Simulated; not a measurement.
# Angle-resolved view of monolayer T-SnSe2, part 2 of 3

Aim: the bands that angle-resolved photoemission would see on monolayer T-SnSe2, and the vacuum level. Spin–orbit coupling is left out of the bands unless a step names it.

DFT, LDA, plane-wave PAW, default files, scalar-relativistic.

So far: The structure; The crystal that the slab is cut from; Relaxation.

### 4. Layer-resolved bands, DOS and potential

The main run: bands along the zone's path, the projected DOS and the planar potential.

input.yaml reads:

```yaml
crystal:
  lattice:
    - [3.7329506335, 0.0, 0.0]
    - [-1.8664753168, 3.2328300797, 0.0]
    - [0.0, 0.0, 18.055728]
  atoms:
    - { symbol: Se, position: [0.3333333333, 0.6666666667, 0.5876043402] }
    - { symbol: Sn, position: [0.0, 0.0, 0.5] }
    - { symbol: Se, position: [0.6666666667, 0.3333333333, 0.4123956598] }
kpoints:
  mp_grid: { grid: [12, 12, 1] }
scf:
  occupations: { method: fermi_dirac, width: 0.02 }
  n_extra_bands: 8
hamiltonian:
  xc: lda
  pseudopotentials: { kind: paw }
output:
  forces: true
  write_potential: true
  volumetric_format: []
  efg: { contact_densities: true }
  dos:
    projected: true
    de: 0.05
    e_range: [-30, 12]
    method: { smearing: { sigma: 0.12, scheme: gaussian } }
  eigenstates:
    kpoints:
      - [0.33333333, 0.33333333, 0.0]
      - [0.31666667, 0.31666667, 0.0]
      - [0.3, 0.3, 0.0]
      - [0.28333333, 0.28333333, 0.0]
      - [0.26666667, 0.26666667, 0.0]
      - [0.25, 0.25, 0.0]
      # [... 40 more points ...]
      - [0.36666667, 0.26666667, 0.0]
      - [0.35, 0.3, 0.0]
    e_range: [-8.0, 6.0]
    unfold:
      supercell_matrix: [[1, 0, 0], [0, 1, 0], [0, 0, 1]]
      layers:
        axis: 3
        edges: [0.193844, 0.436535, 0.45769, 0.54231, 0.563465, 0.806156]
```

On the command line:

```sh
> dft run input.yaml --threads 2 --pin off --max-ram 4096MiB --backend cpu --events-out ev --progress --plain --runs-dir out
```

Numbers of over 12 decimals in the logs are rounded to 6 here.

Output:

```text
[...]
Crystal: 3 atoms, lattice volume = 217.896 Å³
Basis set: ecut = 420 eV, 4297 PW (Γ)
Bands: 31, of which v1, the nominal top of the filled ones, is band 23 counted from 1 (22 counted from 0)
Symmetry: 12 space group operations
[...]
k-points: 19 of 144
[...]
SCF iter   1: F=—  HF=-16646.861991 eV  |F-HF|=—  |Δ(HF+E_count)|=         —  Δρ=3.51e-3  dr2=1.39e-2  ethr=1.77e-3  ⟨swp⟩=8.7  Hψ=3120  notcnv=0
[...]
SCF iter   7: F=-16646.858016 eV  HF=-16646.858016 eV  |F-HF|=1.26e-9  |Δ(HF+E_count)|=   1.89e-8  Δρ=1.75e-6  dr2=5.10e-9  ethr=2.17e-10  ⟨swp⟩=18.6  Hψ=4313  notcnv=0
SCF 1 converged in 7 iterations: F = -16646.858016 eV  dr2 = 5.10e-9
[...]
NSCF: frozen V_eff on 48 k-points
[...]
SCF converged after 7 iterations
Free energy (F): -16646.858016 eV
[...]
Internal energy: -16646.858016 eV  (E = F + TS)
E sigma→0 (E₀):  -16646.858016 eV
Fermi energy:    -0.781585 eV
[...]
--- Forces (eV/Å), atoms counted from 1 ---
  atom   1  Se     0.00000000     0.00000000     0.09628089
  atom   2  Sn    -0.00000000    -0.00000000     0.00000000
  atom   3  Se    -0.00000000    -0.00000000    -0.09628089
  max |Σ_I F_I| component: 1.39e-17 eV/Å
[...]
atom   1  Se V_zz =    -5.654399   η = 0.0000   by run symmetry: allowed
            electrostatic potential = -4701.118251 V   contact ρ = 261635.346611 e/Å³
  atom   2  Sn V_zz =    -0.737731   η = 0.0000   by run symmetry: allowed
            electrostatic potential = -8160.456834 V   contact ρ = 1231401.742675 e/Å³
  atom   3  Se V_zz =    -5.654399   η = 0.0000   by run symmetry: allowed
            electrostatic potential = -4701.118251 V   contact ρ = 261635.346611 e/Å³
--- Band table (eV; the first three rows and the last of 19) ---
  k-point 0: bands = [... 19 lower, -1.6272, -1.6272, -1.1846, -1.1846, 0.5581, 1.9537, 3.5294, 3.5294, ... 4 higher]
  k-point 1: bands = [... 19 lower, -2.3255, -1.8789, -1.6194, -1.1257, 0.9887, 2.4420, 3.3259, 3.7102, ... 4 higher]
  k-point 2: bands = [... 19 lower, -2.5660, -2.3458, -2.3147, -1.1430, 1.2429, 2.7010, 3.8854, 4.1245, ... 4 higher]
  k-point 18: bands = [... 19 lower, -5.1348, -4.7757, -2.1913, -2.1913, 0.6308, 4.0011, 4.0011, 5.5429, ... 4 higher]
```

The job ended after 8.9 s (2 threads of Arm Neoverse V2, shared host; peak memory 0.53 GiB; 17 s of CPU time).

This step gave:

```yaml
free_energy: -16646.8580 eV
fermi_energy: -0.7816 eV
gap_by_band_count: 0.6671 eV
share_of_occupied_states_in_no_projected_shell: 0.0048 of the occupied states in the window
dos_at_the_fermi_level: 0.0015 states/eV/cell
work_function_upper_face: 5.700 eV
work_function_lower_face: 5.700 eV
```

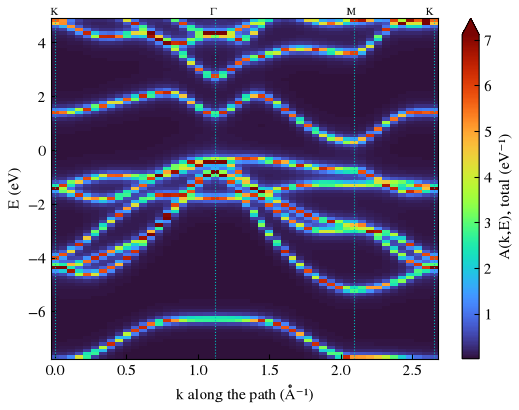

A(k,E), total over k along the path and E. Zero: Fermi level.

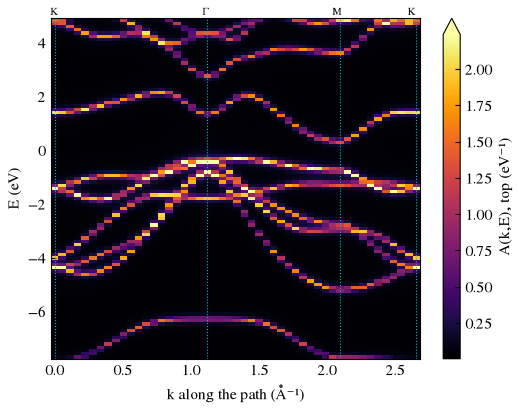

A(k,E), top over k along the path and E. Zero: Fermi level.

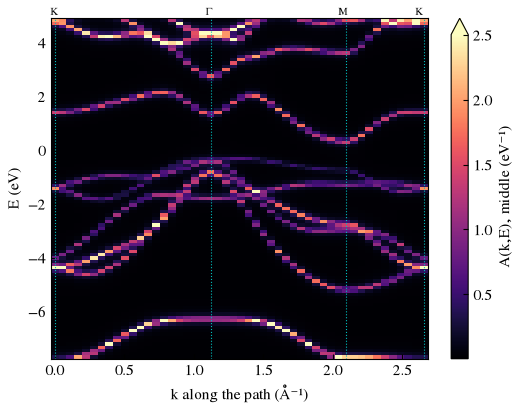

A(k,E), middle over k along the path and E. Zero: Fermi level.

Peaks of A(k,E) at the labelled points: for each region the eleven nearest the zero at most, each over 6 % of that point's highest, and the highest may be left out; weight and spread sum the levels within three half widths or 0.3 eV, so near peaks share levels. Peaks of the spectral function, the first 40 of 60 rows:

```
point  weight on  E (eV)  A (1/eV)  weight near the peak  rms spread of levels (eV)
    K      total   -4.36     12.62                     2                          0
    K      total      -4     6.536                     1                          0
    K      total    -1.4     12.28                     2                          0
    K      total    1.42     6.231                     1                          0
    K      total    4.78      12.7                     2                          0
    K        top   -4.36     3.251                 0.514                          0
    K        top      -4     2.163                 0.334                          0
    K        top    -1.4     4.199                 0.684                          0
    K        top    1.42     2.207                 0.354                          0
    K        top    4.78     3.353                 0.528                          0
    K     middle   -4.36     4.171                 0.665                          0
    K     middle      -4     0.825                 0.118                          0
    K     middle    -1.4     2.166                 0.353                          0
    K     middle    1.42     1.451                 0.233                          0
    K     middle    4.78     4.715                 0.743                          0
    Γ      total   -6.28     6.174                     1                          0
    Γ      total   -1.78     6.306                     1                          0
    Γ      total   -0.84     12.76                     2                          0
    Γ      total    -0.4     12.86                     2                          0
    Γ      total    1.34     6.399                     1                          0
    Γ      total    2.74     6.342                     1                          0
    Γ      total    4.32     12.38                     2                          0
    Γ        top   -6.28     1.662                 0.269                          0
    Γ        top   -1.78     2.016                  0.32                          0
    Γ        top   -0.84     4.032                 0.631                          0
    Γ        top    -0.4     4.538                 0.707                          0
    Γ        top    1.34     1.568                 0.245                          0
    Γ        top    2.74     1.452                 0.229                          0
    Γ        top    4.32     2.121                 0.342                          0
    Γ     middle   -6.28      2.42                 0.392                          0
    Γ     middle   -1.78     1.173                 0.186                          0
    Γ     middle   -0.84     2.359                 0.371                          0
    Γ     middle    -0.4     1.646                 0.254                          0
    Γ     middle    1.34     1.728                  0.27                          0
    Γ     middle    2.74      1.73                 0.273                          0
    Γ     middle    4.32     6.138                 0.995                          0
    M      total   -5.18     6.313                     1                          0
    M      total   -2.96     6.711                     2                      0.106
    M      total   -2.74     6.584                     2                      0.106
    M      total   -1.28     6.281                     1                          0
```

The DOS has structure finer than the step of the table below, so its rows give means over 2 eV, whole bins alone (the curve runs from -23.4 to 6.67 eV). Peaks (eV: height): total -21.5: 36.1, -12.2: 4.93, -1.3: 4.66, 4.9: 5.42; Se 4p -3.0: 2.89, -2.7: 1.80, -1.3: 4.43, -0.9: 3.56; Se 4s -12.2: 4.38; Sn 5p -3.0: 0.906, 4.1: 1.61, 4.9: 2.38, 5.3: 1.83; Sn 5s -7.7: 1.23, -6.4: 0.498, 1.5: 0.725, 2.0: 0.526.

DOS against E, zero at the Fermi level; means over each step; values in states/eV/cell:

```
E (eV)  total   Se 4p    Se 4s    Sn 5p    Sn 5s    Sn 4d
   -22   5.00  0.0127  0.00949  0.00144   1.8e-4     4.98
   -20      0       0        0        0        0        0
   -18      0       0        0        0        0        0
   -16      0       0        0        0        0        0
   -14  0.577  0.0243    0.376   0.0772   0.0980   4.9e-4
   -12   1.42  0.0125     1.19    0.186   0.0268  0.00985
   -10      0       0        0        0        0        0
    -8  0.601   0.206   0.0571   7.0e-4    0.333   6.1e-4
    -6  0.519   0.208    0.106   0.0434    0.158   3.1e-4
    -4   1.62    1.06   0.0636    0.463   0.0117  0.00209
    -2   2.46    2.12   0.0329    0.255   0.0182  0.00659
     0   1.03   0.898  0.00474   0.0242   0.0791  0.00354
     2  0.772   0.460  0.00821   0.0299    0.249   3.3e-4
     4   1.93   0.482    0.104    0.984  0.00580   1.3e-4
```

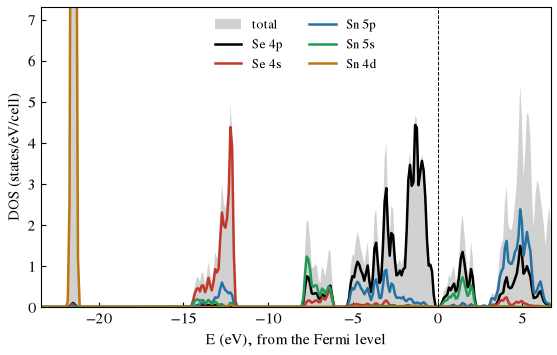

DOS, plotted against E. The peaks of deep states run off the scale.

Sums over each group's atoms; a table of it gives point samples, which can step over narrow peaks. Table of DOS of the group by E, zero at the Fermi level; values in states/eV:

```
E (eV)  layer 1: Se 4p  layer 3: Se 4p  layer 2: Sn 5p  layer 1: Se 4s  layer 3: Se 4s  layer 2: Sn 5s  layer 2: Sn 4d
   -10               0               0               0               0               0               0               0
    -5           0.348           0.348           0.419          0.0260          0.0260          8.7e-5          5.5e-4
     0          0.0107          0.0107          6.9e-5          5.4e-6          5.4e-6          6.2e-4          9.0e-5
     5           0.543           0.543            1.70          0.0614          0.0614         0.00307          2.4e-4
```

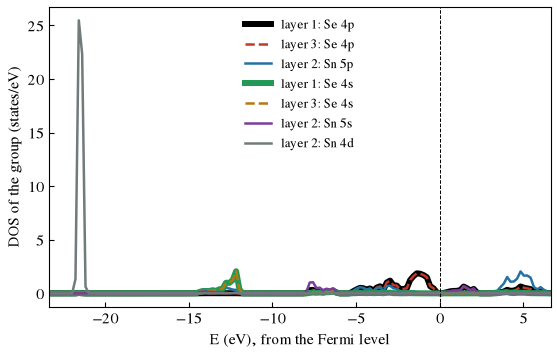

DOS of the group against E.

Simulated valence spectra by photon energy, shown to 13 eV, since a deeper line would dwarf them at some energies; the 100 % can be that line's tail at the edge; this run's widths, added to any smearing of the DOS itself: Gaussian 0.45 eV, Lorentzian 0.05 eV. Table of intensity by binding energy, zero at the Fermi level; values in % of the maximum within 13 eV:

```
binding energy (eV)  40.8 eV  400 eV  1486.7 eV  5950 eV
                  0     4.48    4.37       3.66     1.69
                  2     40.6    39.6       34.1     17.1
                  4     27.9    27.2       24.4     13.9
                  6     4.24    6.19       5.91     5.15
                  8     8.24    11.8       11.4     10.5
                 10    0.269   0.350      0.304    0.232
                 12     28.3    59.5       59.2     59.2
```

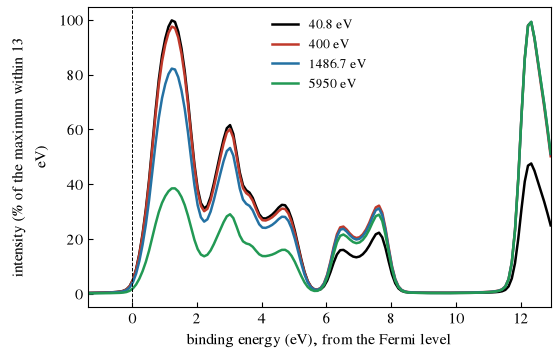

Intensity against binding energy.

Maxima picked by a test of local sharpness, so broad peaks and shoulders can be missing; peaks within 0.45 eV of a curve's cut are left out. Valence peaks, by row:

```
photon energy (eV)  binding energy (eV)  height (% of the maximum within 13 eV)  main shell  its share (%)
              40.8                 21.5                                    3504       Sn 4d          99.95
              40.8                 12.3                                   47.87       Se 4s          76.64
              40.8                  7.6                                   22.37       Se 4p          60.21
              40.8                  6.5                                   16.09       Se 4p          57.11
              40.8                 4.65                                   32.56       Se 4p          75.06
              40.8                    3                                   61.76       Se 4p          83.01
              40.8                 1.25                                     100       Se 4p          94.86
               400                 21.5                                    3134       Sn 4d          99.93
               400                 12.3                                     100       Se 4s          90.25
               400                  7.6                                   32.34       Sn 5s          45.55
               400                  6.5                                   24.64       Se 4p          36.47
               400                 4.65                                   31.17       Se 4p          76.67
               400                    3                                   60.24       Se 4p          83.23
               400                 1.25                                   97.72       Se 4p          94.92
              1487                 21.5                                    1987       Sn 4d          99.89
              1487                 12.3                                     100       Se 4s          91.56
              1487                  7.6                                   31.31       Sn 5s          50.61
              1487                  6.5                                    23.8       Se 4s          36.69
              1487                 4.65                                   28.21       Se 4p          71.42
              1487                    3                                   53.35       Se 4p          79.22
              1487                 1.25                                   82.38       Se 4p          94.92
              5950                 21.5                                   466.4       Sn 4d          99.64
              5950                 12.3                                     100       Se 4s           94.8
              5950                  7.6                                   29.03       Sn 5s          67.58
              5950                  6.5                                   21.67       Sn 5s          41.99
              5950                  4.7                                   16.09       Se 4p          57.21
              5950                    3                                   29.04       Se 4p          66.76
              5950                  1.3                                   38.58       Se 4p          92.65
```

From the Fermi level. Planar mean, electrostatic potential against z:

```
z (Å)  planar mean, electrostatic potential (eV)
    0                                       5.70
    1                                       5.70
    2                                       5.70
    3                                       5.70
    4                                       5.70
    5                                       5.67
    6                                       5.10
    7                                      -1.44
    8                                      -4.19
    9                                      -1.40
   10                                      -4.37
   11                                      -1.71
   12                                       5.01
   13                                       5.67
   14                                       5.70
   15                                       5.70
   16                                       5.70
   17                                       5.70
```

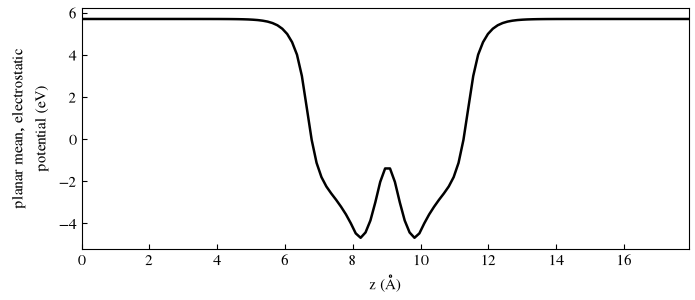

Planar mean, electrostatic potential, plotted against z.

The intensity has structure finer than the step of the table below, so its rows give means over 2 eV, whole bins alone (the curve runs from -23.4 to 1.38 eV). Peaks (eV: height): Se K-beta valence -1.4: 99.9; Se K-beta valence, E along x -1.4: 89.9; Se K-beta valence, E along y -1.4: 89.9; Se K-beta valence, E along z -1.5: 120; Se L3-N1 -12.4: 100.0.

Shapes are the site's partial DOS without matrix elements, which overweights lines from ligand s bands. Intensity against emission energy less the core level's binding energy, zero at the Fermi level; means over each step; values in % of the unpolarised maximum:

```
emission energy less the core level's binding energy (eV)  Se K-beta valence  Se K-beta valence, E along x  Se K-beta valence, E along y  Se K-beta valence, E along z  Se L3-N1
                                                      -22               1.05                          1.02                          1.02                          1.10     0.987
                                                      -20               1.06                          1.04                          1.04                          1.10     0.955
                                                      -18               1.18                          1.15                          1.15                          1.25      1.61
                                                      -16               1.71                          1.62                          1.62                          1.88      4.96
                                                      -14               2.96                          2.75                          2.75                          3.38      36.7
                                                      -12               3.91                          3.86                          3.86                          4.01      66.4
                                                      -10               6.38                          6.67                          6.67                          5.82      7.80
                                                       -8               16.3                          17.4                          17.4                          14.1      6.60
                                                       -6               29.8                          29.9                          29.9                          29.5      7.92
                                                       -4               60.9                          61.4                          61.4                          59.9      4.85
                                                       -2               92.6                          85.5                          85.5                           107      3.01
                                                        0               57.2                          54.8                          54.8                          61.8     0.868
```

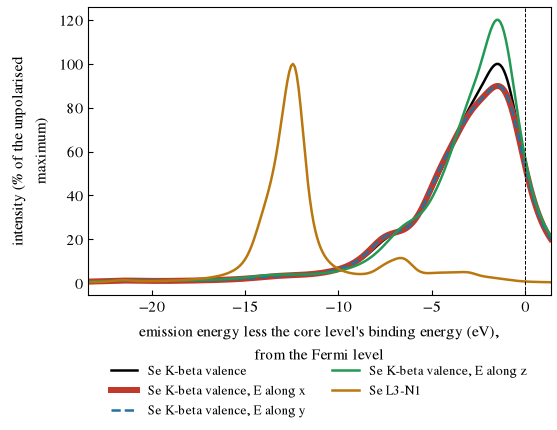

Intensity, plotted against emission energy less the core level's binding energy.

Sums over each group's atoms; left-over states aren't shared out by site. Site centres, by row:

```
  group  element  shell  occupied states  centre of occupied part (eV)  centre up to the window's top (eV)
layer 1       Se     4s            1.833                        -11.71                              -10.55
layer 1       Se     4p            4.411                        -2.717                              -1.203
layer 2       Sn     5s            1.294                         -8.22                              -4.908
layer 2       Sn     5p            2.086                        -5.818                              0.6055
layer 2       Sn     4d            9.998                        -21.42                              -21.41
layer 3       Se     4s            1.833                        -11.71                              -10.55
layer 3       Se     4p            4.411                        -2.717                              -1.203
```

Recipe: projected DOS times atomic cross section and asymmetry factor (linear light, 54.7° from the polarisation), occupied states only, Fermi edge at 300 K, a Lorentzian width of 0.05 eV growing by 0 eV per eV of binding energy, and a resolution of 0.45 eV. Each atom is damped by exp[−depth/(λ cos θ)], θ = 0° from the normal, λ from the universal curve. Curves are cut 10 eV under the photon energy, above any shell that the free atom's threshold puts out of reach, or at the lower edge of the window: 23.4 eV at 40.8 eV, 23.4 eV at 400 eV, 23.4 eV at 1486.7 eV and 23.4 eV at 5950 eV. Matrix elements of the solid and inelastic losses aren't modelled, nor non-dipole terms, which matter above 3 keV.

Share of each shell in the spectrum's area (%), by photon energy:

```
shell  40.8 eV  400 eV  1486.7 eV  5950 eV
Se 4s      2.1     5.6        8.2     24.1
Se 4p      9.9    10.3       12.7     16.4
Sn 5s      0.5     1.0        1.6      5.8
Sn 5p      1.2     0.9        1.6      3.6
Sn 4d     86.3    82.1       75.9     50.2
```

Cross sections used, in Mb an electron:

```
shell  40.8 eV  400 eV  1486.7 eV  5950 eV
Se 4s    0.075  0.0099     0.0011   6.6e-5
Se 4p     0.14  0.0076     6.9e-4   1.9e-5
Sn 5s    0.048  0.0053     6.1e-4   4.4e-5
Sn 5p    0.081  0.0029     3.7e-4   1.7e-5
Sn 4d      1.2   0.054     0.0037   5.0e-5
```

[end of part 2 of 3]

[Logs are printed without paths, hosts, clocks, repeated set-up lines and the standing remarks that a program may print on its own settings, such as how far it seeks lower states.]

[Hosts, paths, dates, database ids (printed as entryN), source tags and the programs' standing remarks are cut or masked in the printed files.]

[Maps of the electrostatic potential energy from the program leave out the sawtooth potential of an applied field or a dipole correction, so their vacuum need not be flat; work functions include it.]
